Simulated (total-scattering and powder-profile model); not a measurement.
# Thermal motion in the pair distribution function of Ca₂GeO₄

Ca₂GeO₄ (space group Pnma, No. 62), with a = 11.392 Å, b = 6.780 Å and c = 5.242 Å. G(r) was computed for X-rays from the same positions with three strengths of thermal motion, and cut at Q = 20 Å⁻¹.

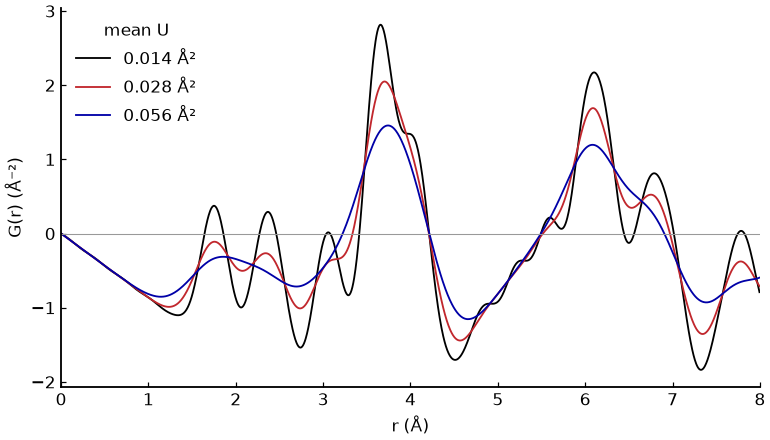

The highest peak shown, at 3.66 Å, sinks from 2.8 to 1.5 Å⁻² as the mean square displacement of the atoms (along one direction) goes from 0.014 to 0.056 Å². A pair's distance spreads by the displacements of both atoms, so its peak has the variance Uᵢ + Uⱼ; the number of pairs, and with it the area, stays. In this model the atoms move independently. Real neighbours move partly together, which keeps the first peaks sharper.
